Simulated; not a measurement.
# Charge state 0 of V_F in LiF (Fm-3m), part 2 of 2

How does the lattice of LiF (Fm-3m) respond to V_F at charge 0, and which states lie at the filling edge? The model is a cell of 32 host atoms with 1 F taken out.

Plane-wave PAW DFT, PBEsol; relaxation and single points of a defect supercell.

So far: Starting point; Relaxation, PBEsol.

**3. Levels and charges at this geometry**

Level of this step: plane-wave PAW DFT, PBEsol; single point of a neutral defect supercell on the structure relaxed with PBEsol; PAW set soft_1.

The relaxed structure is kept and the sampling changed to a 2×2×2 shifted mesh. This run also reports how far each state near the gap is spread, and the spin density at the nuclei.

The sampling is now a 2×2×2 shifted mesh.

Contents of q0_M1.point/input.yaml:

```yaml
crystal:
  checkpoint: "../q0_M1.relax.run"
  host: checkpoint
basis:
  ecutwfc: 420
  xc_grid: 2
hamiltonian:
  xc: pbesol
  pseudopotentials: { kind: paw, paw: { folder: soft_1 }, xc_functional: pbe }
kpoints:
  mp_grid: { grid: [2, 2, 2], shift: [0.5, 0.5, 0.5] }
magnetization:
  spin_polarized: true
  initial_magnetization: 1
  spin_locking: { lock_magnetization: hard }
scf:
  occupations: { method: fermi_dirac, width: 0.01 }
  max_iter: 100
output:
  forces: true
  eigenvalues: true
  charged_corrections:
    epsilon: 2.09
    static_epsilon: 9.46
    defect_position: [0.5, 0.5, 0.5]
  eigenstates: { localisation: true }
  populations: true
  efg: {}
  band_densities: [{ bands: [v1, v1] }, { bands: [c1, c1] }]
  write_density: true
  write_potential: true
  volumetric_format: npy
checkpoint:
  read: "../q0_M1.relax.run"
  write: "../q0_M1.point.run"
  compress: false
  write_wavefunctions: false
  write_every: 100000
```

Launch:

```sh
dft run input.yaml --threads 4 --pin off --max-ram 7536MiB --backend cpu --events-out ev --progress --plain --runs-dir out
```

Numbers of over 12 decimals in the logs are rounded to 6 here.

Output:

```text
[...]
crystal.checkpoint: the structure is that of <dir>, a `relax` run, at its step 4: its result, under pbesol at a charge of 0 e; 31 atoms read, 0 with a starting moment; crystal.structure_sha256 for this input is
[...]
Crystal: 31 atoms, lattice volume = 257.267 Å³
Basis set: ecut = 420 eV, 5017 PW (Γ), exchange–correlation on 96×96×96 points (8 copies of the dense FFT grid, shifted against one another)
Bands: 108, of which v1, the nominal top of the filled ones, is band 77 counted from 1 (76 counted from 0)
Symmetry: 1 space group operations
[...]
k-points: 4 of 8 (time reversal used)
[...]
Starting moments: Σ|m| = 1 μB on 31 of 31 sites; this step starts from the density that it was given
[...]
SCF iter   6: F=-15300.329661 eV  HF=-15300.329661 eV  |F-HF|=6.60e-10  |Δ(HF+E_count)|=   1.04e-8  Δρ=6.04e-7 (↑5.83e-7 ↓6.04e-7)  dr2=2.00e-9  dr2_m=1.85e-10  M=1.000 μB ∫|m|=1.008 μB  ethr=2.35e-11  ⟨swp⟩=5.9  Hψ=3307  notcnv=0
SCF 1 converged in 6 iterations: F = -15300.329661 eV  dr2 = 2.00e-9
[...]
SCF converged after 6 iterations
Stability checked in part: among states of this total moment the steps that led to this state did not find it unstable. No probe was made; neither looks for a lower state of another moment (fixed_total_moment; see scf.lower_state_search)
Magnetization: 1.0000 μB (77.0000 up, 76.0000 down)
Absolute magnetization: 1.0077 μB (∫|ρ↑−ρ↓|, with the PAW one-centre terms)
[...]
Per-site moments (μB) at R_I (Å): [(0.000303344, 0.825319), (0.000601526, 0.822742), (0.000304947, 0.825862), [... 28 left out ...]
Free energy (F): -15300.329661 eV
[...]
Internal energy: -15300.329661 eV  (E = F + TS)
E sigma→0 (E₀):  -15300.329661 eV
Fermi energy:    7.540849 (↑ 8.543107, ↓ 4.495708) eV
[...]
--- Forces (eV/Å), atoms counted from 1 ---
  atom   1  Li     0.00090233    -0.00607879    -0.00423390
  atom   2  Li     0.00029454    -0.00237360     0.00069485
  [... 3 atoms left out ...]
  atom   6  Li     0.00038608    -0.00004473    -0.01096561
  atom   7  Li     0.00041899    -0.01091149     0.00298947
  [... 2 atoms left out ...]
  atom  10  Li    -0.01027060    -0.00438828    -0.00024822
  [... 1 atom left out ...]
  atom  12  Li     0.01110581    -0.00015123     0.00313302
  [... 2 atoms left out ...]
  atom  15  Li    -0.00301244     0.00415773     0.00069965
  atom  16  Li    -0.00295726    -0.00009214     0.00938388
  [... 3 atoms left out ...]
  atom  20  F     -0.00286453     0.00209022     0.00058932
  atom  21  F      0.00249415     0.00237976     0.00354408
  [... 4 atoms left out ...]
  atom  26  F     -0.00035234     0.00087396     0.00091405
  [... 2 atoms left out ...]
  atom  29  F      0.00615010     0.00202708    -0.00092265
  [... 2 atoms left out ...]
  max |Σ_I F_I| component: 5.78e-7 eV/Å
--- PAW observables at the nuclei: V_zz in 10²¹ V/m², potentials from the cell's mean, atoms counted from 1 ---
  [... 10 lines on atoms farther from the defect left out ...]
  atom   6  Li V_zz =    -0.012258   η = 0.0144   by run symmetry: allowed
            electrostatic potential = -166.326525 V   contact ρ = 93.018915 e/Å³   contact ρ_s (e/Å³): all electrons +0.154818, valence +0.152125
  atom   7  Li V_zz =    -0.012482   η = 0.0422   by run symmetry: allowed
[...]
atom  10  Li V_zz =    -0.011721   η = 0.0094   by run symmetry: allowed
[...]
atom  12  Li V_zz =    -0.011907   η = 0.0480   by run symmetry: allowed
[...]
atom  15  Li V_zz =    -0.012181   η = 0.0639   by run symmetry: allowed
[...]
atom  16  Li V_zz =    -0.011632   η = 0.0308   by run symmetry: allowed
[...]
atom  20  F  V_zz =    -0.135435   η = 0.6395   by run symmetry: allowed
[...]
atom  21  F  V_zz =    -0.133673   η = 0.7006   by run symmetry: allowed
[...]
atom  26  F  V_zz =    -0.134857   η = 0.6920   by run symmetry: allowed
[...]
atom  29  F  V_zz =    -0.134965   η = 0.6326   by run symmetry: allowed
[...]
--- Band table (eV; the first three rows and the last of 8) ---
[...]
[... further k-points left out ...]
--- Löwdin populations: 31 sites ---
  site symbol       q [e]    m [muB]
     0     Li      2.2249     0.0043
     1     Li      2.2248     0.0035
  [... 3 atoms left out ...]
     5     Li      2.2973     0.1027
     6     Li      2.2973     0.1027
  [... 2 atoms left out ...]
     9     Li      2.2972     0.1026
  [... 1 atom left out ...]
    11     Li      2.2973     0.1027
  [... 2 atoms left out ...]
    14     Li      2.2967     0.1019
    15     Li      2.2971     0.1024
  [... 3 atoms left out ...]
    19      F      7.7226     0.0094
    20      F      7.7226     0.0094
  [... 4 atoms left out ...]
    25      F      7.7226     0.0094
  [... 2 atoms left out ...]
    28      F      7.7226     0.0094
  [... 2 atoms left out ...]
  spilling = 0.007355 (of n_electrons = 153.000000)
--- Band densities, each state counted as filled ---
  window                                       electrons  max residual (eV)  cut levels
  bands: [v1, v1]                    1.000000 + 1.000000             3.7e-4           0
  bands: [c1, c1]                    1.000000 + 1.000000             2.9e-4           1
```

Wall time 17 s (4 threads of Arm Neoverse V1, shared host); peak memory 0.84 GiB.

Under PBEsol at a 2×2×2 shifted mesh the largest force component on this structure is 0.01 eV/Å.

From eigenstates.tsv, first k-point; energies on the run's zero. The participation number counts the atoms that a state is spread over, of 31; bands count from 0.

```csv
spin,band,energy (eV),occupation,participation,largest share on,share
down,70,0.423,1.00,13.7,F26,0.11
down,71,0.538,1.00,15.0,F19,0.10
down,72,0.538,1.00,15.0,F17,0.11
down,73,0.547,1.00,14.5,F25,0.10
down,74,0.547,1.00,14.4,F19,0.09
down,75,0.548,1.00,14.4,F19,0.09
down,76,8.438,0.00,10.9,Li6,0.12
down,77,10.878,0.00,27.4,F26,0.06
down,78,10.879,0.00,27.0,F23,0.06
down,79,10.880,0.00,27.1,F31,0.05
down,80,12.477,0.00,30.6,Li11,0.04
up,71,0.528,1.00,15.0,F19,0.10
up,72,0.528,1.00,15.0,F17,0.12
up,73,0.537,1.00,14.5,F25,0.10
up,74,0.538,1.00,14.4,F19,0.09
up,75,0.538,1.00,14.4,F17,0.10
up,76,6.626,1.00,9.6,Li6,0.13
up,77,10.674,0.00,25.4,Li15,0.08
up,78,10.675,0.00,25.4,Li6,0.06
up,79,10.676,0.00,25.4,Li12,0.06
up,80,12.065,0.00,16.0,Li7,0.14
up,81,12.066,0.00,19.5,Li6,0.11
```

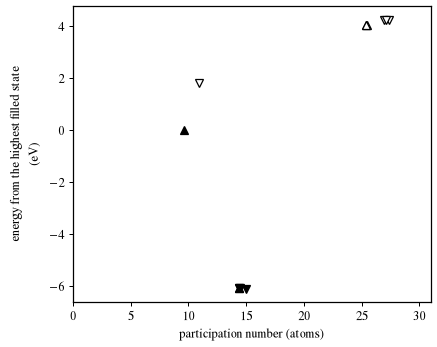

States next to the filling edge at the first k-point: energy against spread. Filled marks are occupied, open marks empty; triangles up and down are the spins.

Under PBEsol at the first k-point of a 2×2×2 shifted mesh, the highest filled state is spin up, spread over 10 of 31 atoms, and the lowest empty one, 1.81 eV above it, is spin down, spread over 11 of 31 atoms.

Valence electrons by atom (Löwdin), nearest atoms first, with the excess over far atoms of the same element, which can also hold differences between inequivalent host sites (the log counts sites from 0):

```csv
atom,distance from the centre (Å),electrons,excess
Li10,2.03,2.297,0.072
Li15,2.03,2.297,0.072
Li6,2.04,2.297,0.072
Li16,2.04,2.297,0.072
Li12,2.05,2.297,0.072
Li7,2.05,2.297,0.072
F29,2.83,7.723,-0.001
F26,2.84,7.723,-0.001
```

The atoms' spheres hold 0.20 of the 1 μB, none over 0.02 μB.

Contact couplings A = (2/3) μ0 ge μB gN μN ρs / (2S h), for each element's most abundant magnetic isotope:

```csv
atom,isotope,distance from the centre (Å),contact spin density (e/Å³),A (MHz)
F24,19F,2.86,0.207,128.8
F22,19F,2.85,0.207,128.8
F18,19F,2.85,0.206,128.7
F26,19F,2.84,0.206,128.6
F27,19F,2.85,0.206,128.6
F23,19F,2.85,0.206,128.5
F20,19F,2.84,0.206,128.5
F21,19F,2.84,0.206,128.4
F30,19F,2.84,0.206,128.4
F31,19F,2.84,0.206,128.3
```

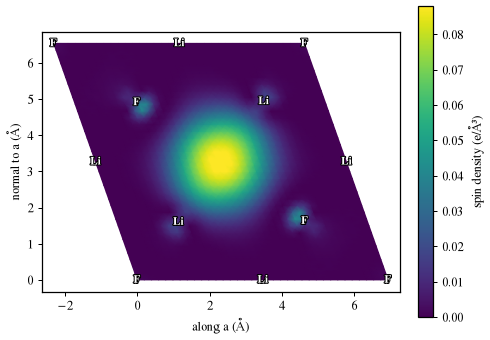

Spin density in the ac plane at fractional y = 0.500, through the centre, with atoms of Li and F within 0.45 Å of it.

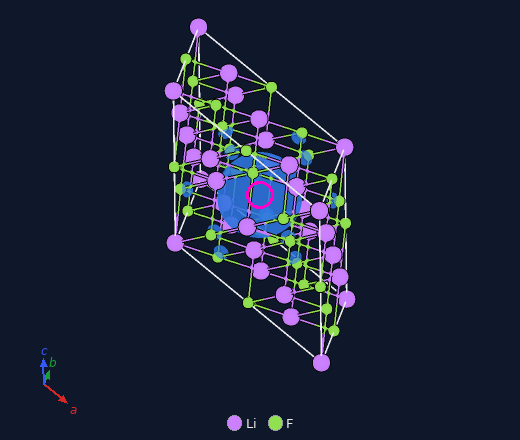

Surface of spin density = 0.021 e/Å³, which holds about 70 % of the integral of its size. A ring marks the centre wherever it is empty.

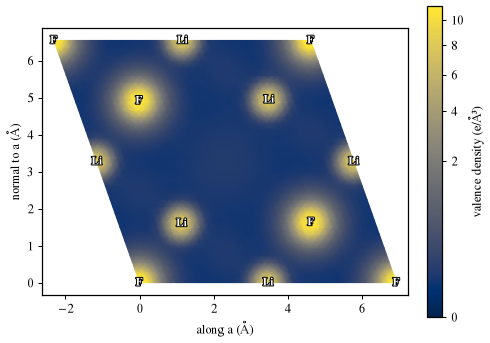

Valence density in the ac plane at fractional y = 0.500, through the centre, with atoms of Li and F within 0.45 Å of it. It is the smooth field of the valence electrons, not physical close to the nuclei. The colour scale is stretched toward low values.

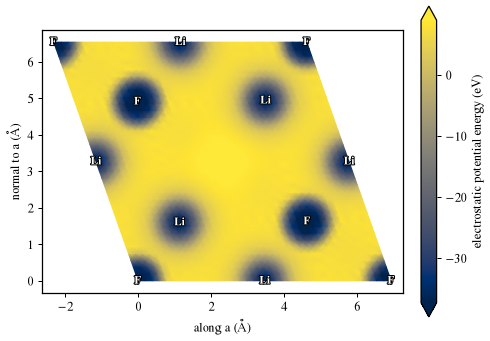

Electrostatic potential energy in the ac plane at fractional y = 0.500, through the centre, with atoms of Li and F within 0.45 Å of it. With pseudopotentials it is smooth inside the atoms' cores, unlike the true potential.

**4. Outcome**

| Quantity | Value |
| --- | --- |
| charge | 0 |
| total moment | 1.00 μB, locked in the input |
| energy gained in the first finished relaxation of this state as set up | 0.19 eV, from the randomly displaced start |
| largest displacement from the ideal sites | 0.04 Å |
| atoms nearest to the centre | Li 2.03, Li 2.03, Li 2.04, Li 2.04, Li 2.05, Li 2.05 Å |
| highest filled state at the first k-point | spin up, spread over 10 of 31 atoms |
| lowest empty state at the first k-point | 1.81 eV above it, spin down, spread over 11 of 31 atoms |
| largest contact hyperfine coupling | 129 MHz (19F, F24) |

What this shows: At charge 0 the cell relaxes by 0.19 eV from its start (a figure that depends in part on that start) in its first finished relaxation; after the last one (PBEsol) atoms stand up to 0.04 Å from the ideal sites; at the first k-point the highest filled state is spread over 10 of 31 atoms and the lowest empty one lies 1.81 eV above it. place-levels (PBEsol) holds charge 0 at 1 μB, and puts (+1/0) at 6.04 eV and (0/−1) at 7.48 eV above the valence top, with a gap of 9.06 eV. The energy fell by 0.191 eV from the randomly displaced start; against the sites as typed, Li15 ends farthest off, by 0.04 Å, once the mean shift is taken out. What this leaves open: the images are only 6.9 Å apart; PBEsol makes the gap too small and tends to spread out bound carriers.

[Logs are printed without paths, hosts, clocks, repeated set-up lines and the standing remarks that a program may print on its own settings, such as how far it seeks lower states.]

[Hosts, paths, dates, database ids (printed as entryN), source tags and the programs' standing remarks are cut or masked in the printed files.]

[A defect's name tells the site on which it was built; relaxed atoms can leave that site.]

[For some hosts the program warned that the k-mesh of the response run may be too coarse for force constants and the static dielectric constant; such warnings are not shown here.]
